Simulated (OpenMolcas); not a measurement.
## Cu³⁺: multiconfigurational calculation

Cu³⁺, among 6 point charges of −2.2 e at 2.02 Å, octahedron (Oh), whose field is part of the energies. Computed at this level: state-averaged CASSCF, active space 8 electrons in the shell 3d, basis ANO-RCC-VDZP, DKH2 scalar Hamiltonian, spin-orbit coupling by RASSI with atomic mean-field integrals (OpenMolcas).

## The input
```
&GATEWAY
Coord
1

Cu 0.0 0.0 0.0
Basis=ANO-RCC-VDZP
Group=XYZ
NoMove
AngMom=0.0 0.0 0.0
AMFI
XField
3 Angstrom 0
2.020000 0.000000 0.000000 -2.200000
0.000000 2.020000 0.000000 -2.200000
0.000000 0.000000 2.020000 -2.200000
&SEWARD
&RASSCF
FileOrb=start.orb
Symmetry=1
Spin=3
nActEl=8 0 0
Inactive=3 6
Ras2=5 0
CIRoot=10 10 1
SDav=10
CIMx=300
Iter=120 100
PrWF=0.3
OrbListing=Nothing
MaxOrb=0
>>> COPY $Project.JobIph JOB001
&RASSCF
FileOrb=start.orb
Symmetry=1
Spin=1
nActEl=8 0 0
Inactive=3 6
Ras2=5 0
CIRoot=15 15 1
SDav=15
CIMx=300
Iter=120 100
PrWF=0.3
OrbListing=Nothing
MaxOrb=0
>>> COPY $Project.JobIph JOB002
&RASSI
NrOfJobIphs=2 10 15
1 2 3 4 5 6 7 8 9 10
1 2 3 4 5 6 7 8 9 10 11 12 13 14 15
IphNames
JOB001
JOB002
EJob
SpinOrbit
DIPRint=1.0
SOCoupling=1000.0
Subsets=2
Property=9
'ANGMOM' 1 'ANGMOM' 2 'ANGMOM' 3 'MLTPL  1' 1 'MLTPL  1' 2 'MLTPL  1' 3
'AMFI' 1 'AMFI' 2 'AMFI' 3
SOProperty=3
'ANGMOM' 1 'ANGMOM' 2 'ANGMOM' 3
```

The file start.orb holds starting orbitals from an earlier step. A driver script formed the levels outside the program, from RASSI's spin-orbit matrix and the active-space energies, averaged over the components of each term or state.

Run as:
```bash
OMP_NUM_THREADS=1 MOLCAS_MEM=1689 MOLCAS_PROJECT=a pymolcas a.inp > a.log  # once for each step of the input, in one work folder
```

## The program's output (extracts)
```
--- SEWARD ---
Basis set label: CU.ANO-RCC...5S4P2D1F.

      Electronic valence basis set:
      ------------------
      Associated Effective Charge  29.000000 au
      Associated Actual Charge     29.000000 au
      Nuclear Model: Point charge

      Shell  nPrim  nBasis  Cartesian Spherical Contaminant
         s      21       5        X
         p      15       4        X
         d      10       2                 X
         f       6       1                 X
                  Relativistic Douglas-Kroll-Hess integrals:
                    - DKH order of Hamiltonian: 2
                    - DKH order of Properties : 0
                  Atomic mean-field integrals
--- RASSCF ---
Wave function specifications:
      -----------------------------

      Number of closed shell electrons          18
      Number of electrons in active shells       8
      Max number of holes in RAS1 space          0
      Max nr of electrons in RAS3 space          0
      Number of inactive orbitals                9
      Number of active orbitals                  5
      Number of secondary orbitals              20
      Spin quantum number                      1.0
      State symmetry                             1
Orbital specifications:
      -----------------------

      Symmetry species                           1   2
                                                ag  au
      Frozen orbitals                            0   0
      Inactive orbitals                          3   6
      Active orbitals                            5   0
      RAS1 orbitals                              0   0
      RAS2 orbitals                              5   0
      RAS3 orbitals                              0   0
      Secondary orbitals                         7  13
      Deleted orbitals                           0   0
      Number of basis functions                 15  19
      Number of CSFs                            10
      Number of root(s) required                10
      Iter CI   SX   CI       RASSCF       Energy    max ROT     max BLB   max BLB  Level Ln srch  Step   QN
          iter iter root      energy       change     param      element    value   shift minimum  type update
 Nr of preliminary CI iterations:   1
      Total energies have been shifted. Add                -1000.00 au
        1   1    6    0  -660.84679339    0.00E+00  -1.51E-01*   8  15 1  7.78E-01*  0.00   0.00    SX    NO
        2   1    6    0  -661.14985748   -3.03E-01*  7.57E-02    6  12 2  4.84E-01*  0.23   0.00    SX    NO
        3   1    5    0  -661.21382819   -6.40E-02* -5.57E-02    4  10 2 -2.50E-01*  0.00   0.00    SX    NO
        4   1    5    0  -661.23155694   -1.77E-02*  4.34E-02    6  12 2  2.00E-01*  0.12   0.00    SX    NO
        5   1    5    0  -661.24288716   -1.13E-02*  1.72E-02    6  12 2 -1.52E-01*  0.00   0.57    LS   YES
        6   1    5    0  -661.25851632   -1.56E-02* -1.66E-03    6  12 2 -1.14E-02*  0.00   1.09    QN   YES
        7   1    4    0  -661.25861397   -9.76E-05* -7.58E-05    7  14 1 -4.28E-04*  0.00   0.97    QN   YES
        8   1    3    0  -661.25861409   -1.18E-07* -1.29E-05    8  15 1  4.50E-05   0.00   1.08    QN   YES
        9   1    3    0  -661.25861409   -2.59E-09  -2.66E-06    8  15 1  1.04E-05   0.00   1.14    QN   YES
      Convergence after  9 iterations
       10   1    3    0  -661.25861409   -6.48E-11  -2.66E-06    6  13 1  3.46E-07   0.00   1.14    QN   YES
      Natural orbitals and occupation numbers for root  1
      sym 1:   2.000000   2.000000   1.000000   2.000000   1.000000
      Natural orbitals and occupation numbers for root  2
      sym 1:   1.135878   2.000000   1.135878   1.864122   1.864122
      Natural orbitals and occupation numbers for root  3
      sym 1:   2.000000   1.817812   1.817812   1.182188   1.182188
::    RASSCF root number  1 Total energy:  -1661.30474404
::    RASSCF root number  2 Total energy:  -1661.29139782
::    RASSCF root number  3 Total energy:  -1661.29139782
::    RASSCF root number  4 Total energy:  -1661.29139782
::    RASSCF root number  5 Total energy:  -1661.28088641
::    RASSCF root number  6 Total energy:  -1661.28088641
::    RASSCF root number  7 Total energy:  -1661.28088641
::    RASSCF root number  8 Total energy:  -1661.18818138
::    RASSCF root number  9 Total energy:  -1661.18818138
::    RASSCF root number 10 Total energy:  -1661.18818138
--- RASSCF ---
Wave function specifications:
      -----------------------------

      Number of closed shell electrons          18
      Number of electrons in active shells       8
      Max number of holes in RAS1 space          0
      Max nr of electrons in RAS3 space          0
      Number of inactive orbitals                9
      Number of active orbitals                  5
      Number of secondary orbitals              20
      Spin quantum number                      0.0
      State symmetry                             1
Orbital specifications:
      -----------------------

      Symmetry species                           1   2
                                                ag  au
      Frozen orbitals                            0   0
      Inactive orbitals                          3   6
      Active orbitals                            5   0
      RAS1 orbitals                              0   0
      RAS2 orbitals                              5   0
      RAS3 orbitals                              0   0
      Secondary orbitals                         7  13
      Deleted orbitals                           0   0
      Number of basis functions                 15  19
      Number of CSFs                            15
      Number of root(s) required                15
      Iter CI   SX   CI       RASSCF       Energy    max ROT     max BLB   max BLB  Level Ln srch  Step   QN
          iter iter root      energy       change     param      element    value   shift minimum  type update
 Nr of preliminary CI iterations:   1
      Total energies have been shifted. Add                -1000.00 au
        1   1    3    0  -661.16193739    0.00E+00   3.24E-03    8  15 1 -1.29E-02*  0.00   0.00    SX    NO
        2   1    5    0  -661.16201520   -7.78E-05* -1.98E-03    6  10 2 -1.10E-02*  0.00   0.00    SX    NO
        3   1    5    0  -661.16203432   -1.91E-05*  1.79E-03    6  10 2  7.77E-03*  0.00   0.00    SX    NO
        4   1    5    0  -661.16204711   -1.28E-05*  1.50E-03    6  10 2 -6.82E-03*  0.00   0.00    SX    NO
        5   1    5    0  -661.16205640   -9.29E-06* -6.87E-04    6  10 2  5.76E-03*  0.00   0.54    LS   YES
        6   1    3    0  -661.16208016   -2.38E-05* -3.65E-06    8  15 1 -2.23E-05   0.00   1.00    QN   YES
        7   1    2    0  -661.16208016   -4.11E-10  -2.38E-07    6  10 2 -2.41E-06   0.00   1.05    QN   YES
      Convergence after  7 iterations
        8   1    2    0  -661.16208016   -1.82E-12  -2.38E-07    6  10 2 -2.53E-07   0.00   1.05    QN   YES
      Natural orbitals and occupation numbers for root  1
      sym 1:   1.999958   1.223446   1.779651   1.773499   1.223446
      Natural orbitals and occupation numbers for root  2
      sym 1:   1.928573   1.223446   1.702114   1.922421   1.223446
      Natural orbitals and occupation numbers for root  3
      sym 1:   1.394840   1.844986   1.753729   1.581952   1.424494
::    RASSCF root number  1 Total energy:  -1661.21268005
::    RASSCF root number  2 Total energy:  -1661.21268005
::    RASSCF root number  3 Total energy:  -1661.20378017
::    RASSCF root number  4 Total energy:  -1661.20378017
::    RASSCF root number  5 Total energy:  -1661.20378017
::    RASSCF root number  6 Total energy:  -1661.16437753
::    RASSCF root number  7 Total energy:  -1661.16160267
::    RASSCF root number  8 Total energy:  -1661.16160267
::    RASSCF root number  9 Total energy:  -1661.16160267
::    RASSCF root number 10 Total energy:  -1661.15714638
::    RASSCF root number 11 Total energy:  -1661.15714638
::    RASSCF root number 12 Total energy:  -1661.15409334
::    RASSCF root number 13 Total energy:  -1661.15409334
::    RASSCF root number 14 Total energy:  -1661.15409334
::    RASSCF root number 15 Total energy:  -1660.96874345
--- RASSI ---
SPIN-FREE ENERGIES:
  (Shifted by EMIN (a.u.) =      -1661.3047440377)

 SF State       Relative EMIN(au)   Rel lowest level(eV)    D:o, cm**(-1)      L_eff

     1             0.0000000000        0.0000000000              0.0000         3.0
     2             0.0133462131        0.3631689594           2929.1552         3.0
     3             0.0133462131        0.3631689594           2929.1552         3.0
     4             0.0133462131        0.3631689594           2929.1552         3.0
     5             0.0238576265        0.6491990907           5236.1438         3.0
     6             0.0238576265        0.6491990907           5236.1438         3.0
     7             0.0238576265        0.6491990907           5236.1438         3.0
    11             0.0920639836        2.5051886181          20205.7089         2.1
    12             0.0920639836        2.5051886181          20205.7089         2.1
    13             0.1009638701        2.7473668657          22159.0082         2.0
    14             0.1009638701        2.7473668657          22159.0082         2.0
    15             0.1009638701        2.7473668657          22159.0082         2.0
    10             0.1165626596        3.1718315526          25582.5467         1.0
     8             0.1165626596        3.1718315526          25582.5467         1.0
     9             0.1165626596        3.1718315526          25582.5467         1.0
    16             0.1403665071        3.8195672405          30806.8874         4.0
    17             0.1431413649        3.8950749689          31415.8983         4.0
    18             0.1431413649        3.8950749689          31415.8983         4.0
    19             0.1431413649        3.8950749689          31415.8983         4.0
    20             0.1475976562        4.0163368318          32393.9412         3.9
    21             0.1475976562        4.0163368318          32393.9412         3.9
    22             0.1506507020        4.0994144396          33064.0073         4.0
    23             0.1506507020        4.0994144396          33064.0073         4.0
    24             0.1506507020        4.0994144396          33064.0073         4.0
    25             0.3360005846        9.1430416853          73743.6044         0.1
     Dipole printing threshold changed to   1.00000000E+00
Eigenvalues of complex Hamiltonian:
   -----------------------------------
  (Shifted by EMIN (a.u.) =      -1661.3047440377)

 SO State       Relative EMIN(au)   Rel lowest level(eV)    D:o, cm**(-1)     J-value

     1            -0.0024467187        0.0000000000              0.0000         2.9
     2            -0.0024467187        0.0000000000              0.0000         3.0
     3            -0.0024467187        0.0000000000              0.0000         3.0
     4             0.0091608826        0.3158589214           2547.5740         2.8
     5             0.0091608826        0.3158589214           2547.5740         3.3
     6             0.0104507839        0.3509589236           2830.6746         2.1
     7             0.0104507839        0.3509589236           2830.6746         3.4
     8             0.0104507839        0.3509589236           2830.6746         3.4
     9             0.0151343338        0.4784048085           3858.5950         2.3
    10             0.0151343338        0.4784048085           3858.5950         2.3
    11             0.0151343338        0.4784048085           3858.5950         2.3
    12             0.0154776245        0.4877462241           3933.9386         2.4
    13             0.0172851684        0.5369320007           4330.6486         3.2
    14             0.0223345707        0.6743332371           5438.8644         2.5
    15             0.0223345707        0.6743332371           5438.8644         2.5
    16             0.0223345707        0.6743332371           5438.8644         2.7
    17             0.0281362921        0.8322061173           6712.1950         2.1
    18             0.0281362921        0.8322061173           6712.1950         2.1
    19             0.0281362921        0.8322061173           6712.1950         1.8
    20             0.0292994769        0.8638579898           6967.4846         2.1
    21             0.0292994769        0.8638579898           6967.4846         1.3
    22             0.0913429606        2.5521471890          20584.4553         2.0
    23             0.0913429606        2.5521471890          20584.4553         1.2
    24             0.0988698715        2.7569648676          22236.4213         1.8
    25             0.0988698715        2.7569648676          22236.4213         1.3
    26             0.0988698715        2.7569648676          22236.4213         1.6
    27             0.1158296659        3.2184643834          25958.6659         1.0
    28             0.1158296659        3.2184643834          25958.6659         2.0
    29             0.1170214494        3.2508944660          26220.2322         1.8
    30             0.1170214494        3.2508944660          26220.2322         1.0
    31             0.1170214494        3.2508944660          26220.2322         1.8
    32             0.1187065058        3.2967471864          26590.0593         0.6
    33             0.1187065058        3.2967471864          26590.0593         1.0
    34             0.1187065058        3.2967471864          26590.0593         0.6
    35             0.1203325773        3.3409948454          26946.9407         0.0
    36             0.1405228299        3.8903996067          31378.1890         3.2
    37             0.1432845924        3.9655509928          31984.3258         1.6
    38             0.1432845924        3.9655509928          31984.3258         3.8
    39             0.1432845924        3.9655509928          31984.3258         3.8
    40             0.1477951531        4.0882896019          32974.2794         2.8
    41             0.1477951531        4.0882896019          32974.2794         3.4
Weights of the five most important spin-orbit-free states for each spin-orbit state.

 SO State  Total energy (au)           Spin-free states, spin, and weights
 -------------------------------------------------------------------------------------------------------
    1        -0.002447       1 1.0  0.8722    2 1.0  0.0566    4 1.0  0.0361    3 1.0  0.0314    6 1.0  0.0011
    2        -0.002447       1 1.0  0.8722    3 1.0  0.0500    4 1.0  0.0449    2 1.0  0.0292    5 1.0  0.0013
    3        -0.002447       1 1.0  0.8722    4 1.0  0.0431    3 1.0  0.0427    2 1.0  0.0383    6 1.0  0.0012
    4         0.009161       4 1.0  0.3903    3 1.0  0.3210    2 1.0  0.1490    7 1.0  0.0648    6 1.0  0.0436
    5         0.009161       2 1.0  0.4246    3 1.0  0.2526    4 1.0  0.1832    5 1.0  0.0624    6 1.0  0.0484
    6         0.010451       4 1.0  0.4295    3 1.0  0.3799    6 1.0  0.0732    5 1.0  0.0687    2 1.0  0.0404
    7         0.010451       2 1.0  0.4091    3 1.0  0.3580    4 1.0  0.0826    7 1.0  0.0716    6 1.0  0.0527
    8         0.010451       2 1.0  0.4002    4 1.0  0.3376    3 1.0  0.1119    7 1.0  0.0702    5 1.0  0.0556
    9         0.015134       3 1.0  0.3809    4 1.0  0.3768    1 1.0  0.1230    6 1.0  0.0412    5 1.0  0.0410
   10         0.015134       4 1.0  0.3913    2 1.0  0.3802    1 1.0  0.1230    7 1.0  0.0366    5 1.0  0.0362
   11         0.015134       3 1.0  0.3907    2 1.0  0.3774    1 1.0  0.1230    7 1.0  0.0456    6 1.0  0.0315
   12         0.015478       4 1.0  0.3333    3 1.0  0.3333    2 1.0  0.3333    1 1.0  0.0000    7 1.0  0.0000
```

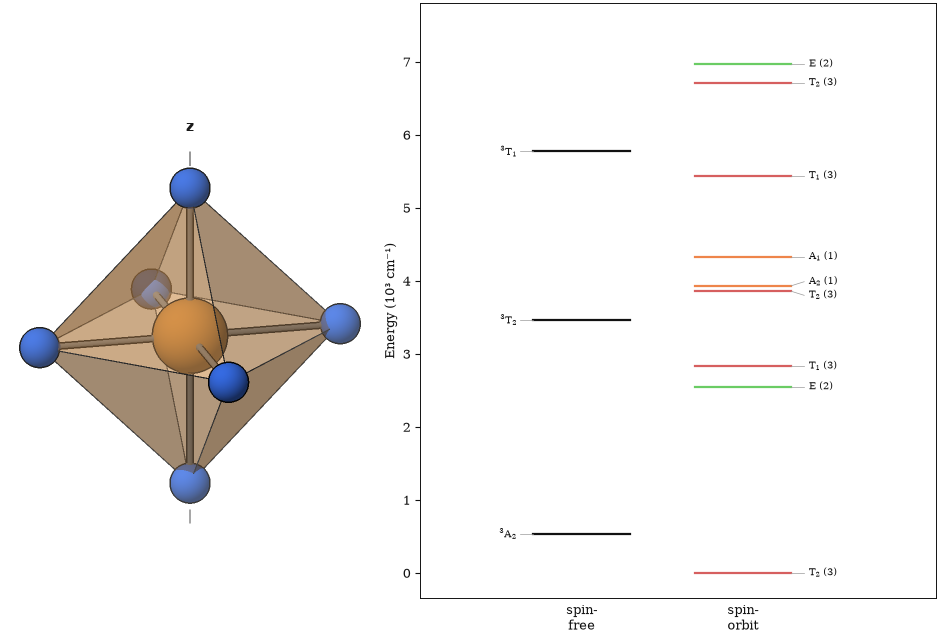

Figure 1. Cu³⁺ (3d⁸) among 6 point charges of −2.2 e at 2.02 Å, arranged as: octahedron (Oh), with its levels. Labels give the representation in O, Td, D4 or D3 as the site allows (double group for half-integer spin) where it could be assigned and, in brackets, the degeneracy; spin-free states, where drawn, share the zero of the spin-orbit levels. The ground level is T₂, 3-fold degenerate, 100 % from states of spin multiplicity 3. The next level lies at 2,550 cm⁻¹ (E). The lowest spin-free state is ³A₂, from the free-ion F term; of the same spin there follow at 2,930 cm⁻¹ (³T₂) and 5,240 cm⁻¹ (³T₁) above it. A ligand-field fit to the spin-free states gives |10Dq| = 2,780 cm⁻¹, B = 1,460 and C = 5,420 cm⁻¹ (rms misfit 80 cm⁻¹).

## Key numbers

| quantity | value |
| --- | --- |
| outcome | converged |
| energy of the lowest spin-free term | −1661.30474 hartree |
| energy of the lowest spin-orbit level | −1661.30719 hartree |
| largest spread among components of a term | 0.0 cm⁻¹ |
| hardware | 1 thread of Arm Neoverse V1, 24 GiB of memory available, shared host |
| wall time | 5.3 s |
| peak memory | 0.35 GiB |

## Remarks

Without dynamic correlation the splittings between terms come out too large, often by 20 to 50 %. Limits: point charges lack covalency, field too small at true ligand charges.
